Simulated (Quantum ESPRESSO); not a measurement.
**Run report: Bi₂SO₂, band-structure run (part 1 of 2)**

The run: band-structure run of Bi₂SO₂ (Pnnm, 10 atoms in the cell). Method and program: Kohn-Sham DFT of a periodic cell, r2SCAN, SG15 PBE 1.2, no spin polarisation (Quantum ESPRESSO 7.5).

The structure derives from a Materials Project entry.

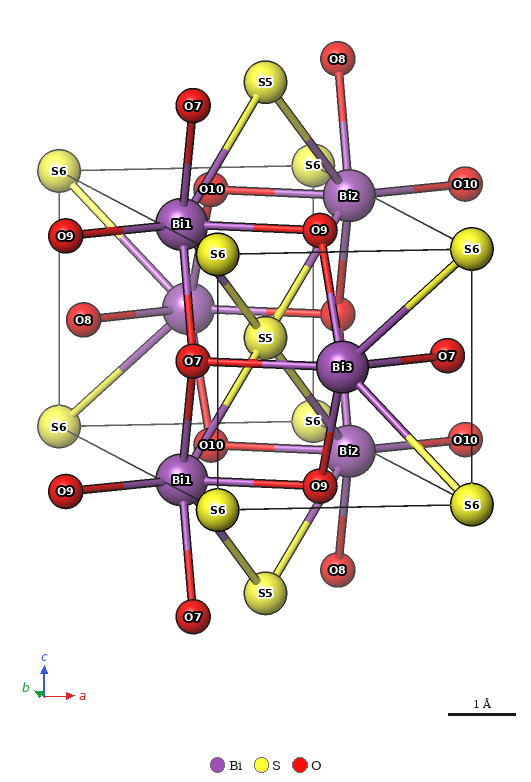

Figure 1. The structure (ball-and-stick view of the cell of the calculation, seen slightly off an axis; bonded neighbours outside the cell are drawn too; atoms are numbered from 1 in the order of the input). An atom can appear more than once, as a periodic image.

### Input file
```
&CONTROL
  calculation = 'scf'
  prefix = 'pwscf'
  outdir = './tmp'
  pseudo_dir = './pseudo'
  tprnfor = .true.
  tstress = .true.
  disk_io = 'low'
/
&SYSTEM
  ibrav = 0
  celldm(1) = 8
  nat = 10
  ntyp = 3
  ecutwfc = 88
  nbnd = 62
  input_dft = 'r2scan'
  occupations = 'smearing'
  smearing = 'fd'
  degauss = 0.00367493
  nosym = .true.
/
&ELECTRONS
  conv_thr = 1d-08
  electron_maxstep = 120
  mixing_beta = 0.5
/
ATOMIC_SPECIES
Bi   208.9804 Bi_ONCV_PBE-1.2.upf
S     32.0600 S_ONCV_PBE-1.2.upf
O     15.9990 O_ONCV_PBE-1.2.upf
CELL_PARAMETERS alat
  0.9158784312026   0.0000000000000   0.0000000000000
  0.0000000000000   2.8260118239939   0.0000000000000
  0.0000000000000   0.0000000000000   0.9076833834744
ATOMIC_POSITIONS crystal
Bi     0.0806626000    0.3561208300    0.0000000000
Bi     0.9193374000    0.6438791700    0.0000000000
Bi     0.5806626000    0.1438791700    0.5000000000
Bi     0.4193374000    0.8561208300    0.5000000000
S      0.5000000000    0.5000000000    0.5000000000
S      0.0000000000    0.0000000000    0.0000000000
O      0.0590027500    0.2491085300    0.5000000000
O      0.9409972500    0.7508914700    0.5000000000
O      0.5590027500    0.2508914700    0.0000000000
O      0.4409972500    0.7491085300    0.0000000000
K_POINTS automatic
3 1 3 0 0 0
```

### File bands.in
```
&CONTROL
  calculation = 'bands'
  prefix = 'pwscf'
  outdir = './tmp'
  pseudo_dir = './pseudo'
  disk_io = 'low'
  verbosity = 'high'
/
&SYSTEM
  ibrav = 0
  celldm(1) = 8
  nat = 10
  ntyp = 3
  ecutwfc = 88
  nbnd = 62
  input_dft = 'r2scan'
  occupations = 'smearing'
  smearing = 'fd'
  degauss = 0.00367493
  nosym = .true.
/
&ELECTRONS
  conv_thr = 1d-08
  electron_maxstep = 120
  mixing_beta = 0.5
  diago_full_acc = .true.
  startingwfc = 'random'
/
ATOMIC_SPECIES
Bi   208.9804 Bi_ONCV_PBE-1.2.upf
S     32.0600 S_ONCV_PBE-1.2.upf
O     15.9990 O_ONCV_PBE-1.2.upf
CELL_PARAMETERS alat
  0.9158784312026   0.0000000000000   0.0000000000000
  0.0000000000000   2.8260118239939   0.0000000000000
  0.0000000000000   0.0000000000000   0.9076833834744
ATOMIC_POSITIONS crystal
Bi     0.0806626000    0.3561208300    0.0000000000
Bi     0.9193374000    0.6438791700    0.0000000000
Bi     0.5806626000    0.1438791700    0.5000000000
Bi     0.4193374000    0.8561208300    0.5000000000
S      0.5000000000    0.5000000000    0.5000000000
S      0.0000000000    0.0000000000    0.0000000000
O      0.0590027500    0.2491085300    0.5000000000
O      0.9409972500    0.7508914700    0.5000000000
O      0.5590027500    0.2508914700    0.0000000000
O      0.4409972500    0.7491085300    0.0000000000
K_POINTS crystal
60
 0.0000000000  0.0000000000  0.0000000000 1
 0.0000000000  0.0000000000  0.1000000000 1
 0.0000000000  0.0000000000  0.2000000000 1
 0.0000000000  0.0000000000  0.3000000000 1
 0.0000000000  0.0000000000  0.4000000000 1
 0.0000000000  0.0000000000  0.5000000000 1
 0.0833333333  0.0000000000  0.5000000000 1
 0.1666666667  0.0000000000  0.5000000000 1
 0.2500000000  0.0000000000  0.5000000000 1
 0.3333333333  0.0000000000  0.5000000000 1
 0.4166666667  0.0000000000  0.5000000000 1
 0.5000000000  0.0000000000  0.5000000000 1
 0.5000000000  0.0000000000  0.4166666667 1
 0.5000000000  0.0000000000  0.3333333333 1
 0.5000000000  0.0000000000  0.2500000000 1
 0.5000000000  0.0000000000  0.1666666667 1
 0.5000000000  0.0000000000  0.0833333333 1
 0.5000000000  0.0000000000  0.0000000000 1
 0.4166666667  0.0000000000  0.0000000000 1
 0.3333333333  0.0000000000  0.0000000000 1
 0.2500000000  0.0000000000  0.0000000000 1
 0.1666666667  0.0000000000  0.0000000000 1
 0.0833333333  0.0000000000  0.0000000000 1
 0.0000000000  0.0000000000  0.0000000000 1
 0.0000000000  0.5000000000  0.0000000000 1
 0.0000000000  0.5000000000  0.0833333333 1
 0.0000000000  0.5000000000  0.1666666667 1
 0.0000000000  0.5000000000  0.2500000000 1
 0.0000000000  0.5000000000  0.3333333333 1
 0.0000000000  0.5000000000  0.4166666667 1
 0.0000000000  0.5000000000  0.5000000000 1
 0.0714285714  0.5000000000  0.5000000000 1
 0.1428571429  0.5000000000  0.5000000000 1
 0.2142857143  0.5000000000  0.5000000000 1
 0.2857142857  0.5000000000  0.5000000000 1
 0.3571428571  0.5000000000  0.5000000000 1
 0.4285714286  0.5000000000  0.5000000000 1
 0.5000000000  0.5000000000  0.5000000000 1
 0.5000000000  0.5000000000  0.4285714286 1
 0.5000000000  0.5000000000  0.3571428571 1
 0.5000000000  0.5000000000  0.2857142857 1
 0.5000000000  0.5000000000  0.2142857143 1
 0.5000000000  0.5000000000  0.1428571429 1
 0.5000000000  0.5000000000  0.0714285714 1
 0.5000000000  0.5000000000  0.0000000000 1
 0.4285714286  0.5000000000  0.0000000000 1
 0.3571428571  0.5000000000  0.0000000000 1
 0.2857142857  0.5000000000  0.0000000000 1
 0.2142857143  0.5000000000  0.0000000000 1
 0.1428571429  0.5000000000  0.0000000000 1
 0.0714285714  0.5000000000  0.0000000000 1
 0.0000000000  0.5000000000  0.0000000000 1
 0.5000000000  0.0000000000  0.0000000000 1
 0.5000000000  0.2500000000  0.0000000000 1
 0.5000000000  0.5000000000  0.0000000000 1
 0.0000000000  0.5000000000  0.5000000000 1
 0.0000000000  0.2500000000  0.5000000000 1
 0.0000000000  0.0000000000  0.5000000000 1
 0.5000000000  0.0000000000  0.5000000000 1
 0.5000000000  0.5000000000  0.5000000000 1
```

Machine: 2 threads of Intel Xeon (Granite Rapids), 192 GiB of memory available, shared host.

Run as:
```bash
OMP_NUM_THREADS=1 mpirun -n 2 pw.x -in pw.in > pw.out
OMP_NUM_THREADS=1 mpirun -n 2 pw.x -nk 2 -in bands.in > bands.out
```

### Log
```
This program is part of the open-source Quantum ESPRESSO suite
     for quantum simulation of materials; please cite
         "P. Giannozzi et al., J. Phys.:Condens. Matter 21 395502 (2009);
         "P. Giannozzi et al., J. Phys.:Condens. Matter 29 465901 (2017);
         "P. Giannozzi et al., J. Chem. Phys. 152 154105 (2020);
          URL
     in publications or presentations arising from this work. More details at

     IMPORTANT: XC functional enforced from input :
     Exchange-correlation= R2SCAN
                           (   0   0   0   0   0 497 498)
     Any further DFT definition will be discarded
     Please, verify this is what you really want

     Subspace diagonalization in iterative solution of the eigenvalue problem:
     a serial algorithm will be used

     --------------------
     sticks:   dense  smooth     PW     G-vecs:    dense   smooth      PW
     Min        2314    2314    630                67115    67115    9515
     Max        2315    2315    631                67116    67116    9516
     Sum        4629    4629   1261               134231   134231   19031

     Using Slab Decomposition

     bravais-lattice index     =            0
     lattice parameter (alat)  =       8.0000  a.u.
     unit-cell volume          =    1202.8630 (a.u.)^3
     number of atoms/cell      =           10
     number of atomic types    =            3
     number of electrons       =        96.00
     number of Kohn-Sham states=           62
     kinetic-energy cutoff     =      88.0000  Ry
     charge density cutoff     =     352.0000  Ry
     scf convergence threshold =      1.0E-08
     mixing beta               =       0.5000
     number of iterations used =            8  plain     mixing
     Exchange-correlation= R2SCAN
                           (   0   0   0   0   0 497 498)

     celldm(1)=   8.000000  celldm(2)=   0.000000  celldm(3)=   0.000000
     celldm(4)=   0.000000  celldm(5)=   0.000000  celldm(6)=   0.000000

     crystal axes: (cart. coord. in units of alat)
               a(1) = (   0.915878   0.000000   0.000000 )
               a(2) = (   0.000000   2.826012   0.000000 )
               a(3) = (   0.000000   0.000000   0.907683 )

     reciprocal axes: (cart. coord. in units 2 pi/alat)
               b(1) = (  1.091848  0.000000  0.000000 )
               b(2) = (  0.000000  0.353856  0.000000 )
               b(3) = (  0.000000  0.000000  1.101706 )

     PseudoPot. # 1 for Bi read from file:
     Bi_ONCV_PBE-1.2.upf
     Pseudo is Norm-conserving, Zval = 15.0
     Generated using ONCVPSP code by D. R. Hamann
     Using radial grid of  602 points,  8 beta functions with:
                l(1) =   0
                l(2) =   0
                l(3) =   1
                l(4) =   1
                l(5) =   2
                l(6) =   2
                l(7) =   3
                l(8) =   3

     PseudoPot. # 2 for S  read from file:
     S_ONCV_PBE-1.2.upf
     Pseudo is Norm-conserving, Zval =  6.0
     Generated using ONCVPSP code by D. R. Hamann
     Using radial grid of  602 points,  4 beta functions with:
                l(1) =   0
                l(2) =   0
                l(3) =   1
                l(4) =   1

     PseudoPot. # 3 for O  read from file:
     O_ONCV_PBE-1.2.upf
     Pseudo is Norm-conserving, Zval =  6.0
     Generated using ONCVPSP code by D. R. Hamann
     Using radial grid of  602 points,  4 beta functions with:
                l(1) =   0
                l(2) =   0
                l(3) =   1
                l(4) =   1

     atomic species   valence    mass     pseudopotential
     Bi               15.00   208.98040     Bi( 1.00)
     S                 6.00    32.06000     S ( 1.00)
     O                 6.00    15.99900     O ( 1.00)

     No symmetry found

   Cartesian axes

     site n.     atom                  positions (alat units)
         1        Bi     tau(   1) = (   0.0738771   1.0064017   0.0000000  )
         2        Bi     tau(   2) = (   0.8420013   1.8196101   0.0000000  )
         3        Bi     tau(   3) = (   0.5318164   0.4066042   0.4538417  )
         4        Bi     tau(   4) = (   0.3840621   2.4194076   0.4538417  )
         5        S      tau(   5) = (   0.4579392   1.4130059   0.4538417  )
         6        S      tau(   6) = (   0.0000000   0.0000000   0.0000000  )
         7        O      tau(   7) = (   0.0540393   0.7039837   0.4538417  )
         8        O      tau(   8) = (   0.8618391   2.1220282   0.4538417  )
         9        O      tau(   9) = (   0.5119786   0.7090223   0.0000000  )
        10        O      tau(  10) = (   0.4038999   2.1169896   0.0000000  )

     number of k points=     5  Fermi-Dirac smearing, width (Ry)=  0.0037
                       cart. coord. in units 2pi/alat
        k(    1) = (   0.0000000   0.0000000   0.0000000), wk =   0.2222222
        k(    2) = (   0.0000000   0.0000000   0.3672352), wk =   0.4444444
        k(    3) = (   0.3639493   0.0000000   0.0000000), wk =   0.4444444
        k(    4) = (   0.3639493   0.0000000   0.3672352), wk =   0.4444444
        k(    5) = (   0.3639493   0.0000000  -0.3672352), wk =   0.4444444

     Dense  grid:   134231 G-vectors     FFT dimensions: (  45, 135,  45)

     WARNING: libxc functional with ID  497 depends
      on external parameters: check the user_guide of
      QE if you need to modify them or to check their
      default values.

     WARNING: libxc functional with ID  498 depends
      on external parameters: check the user_guide of
      QE if you need to modify them or to check their
      default values.

     Initial potential from superposition of free atoms

     starting charge      95.6707, renormalised to      96.0000
     Starting wfcs are random

     Self-consistent Calculation

     iteration #  1     ecut=    88.00 Ry     beta= 0.50
     Davidson diagonalization with overlap
     ethr =  1.00E-02,  avg # of iterations =  9.8

     total energy              =    -708.67205657 Ry
     estimated scf accuracy    <     121.97645667 Ry

     iteration #  2     ecut=    88.00 Ry     beta= 0.50
     Davidson diagonalization with overlap
     ethr =  1.00E-02,  avg # of iterations =  1.6

     total energy              =    -708.96197190 Ry
     estimated scf accuracy    <      25.99768299 Ry

     iteration #  3     ecut=    88.00 Ry     beta= 0.50
     Davidson diagonalization with overlap
     ethr =  1.00E-02,  avg # of iterations =  2.0

     total energy              =    -708.60872315 Ry
     estimated scf accuracy    <      21.56859510 Ry

     iteration #  4     ecut=    88.00 Ry     beta= 0.50
     Davidson diagonalization with overlap
     ethr =  1.00E-02,  avg # of iterations =  1.2

     total energy              =    -709.62936467 Ry
     estimated scf accuracy    <       0.95036521 Ry

     iteration #  5     ecut=    88.00 Ry     beta= 0.50
     Davidson diagonalization with overlap
     ethr =  9.90E-04,  avg # of iterations =  1.6
```

Run time: the r2SCAN band structure behind this (10 atoms in its input) needed 21 min of wall time on 2 MPI ranks of Intel Xeon 6975P-C (Granite Rapids). The machine was shared, so the time is rough.
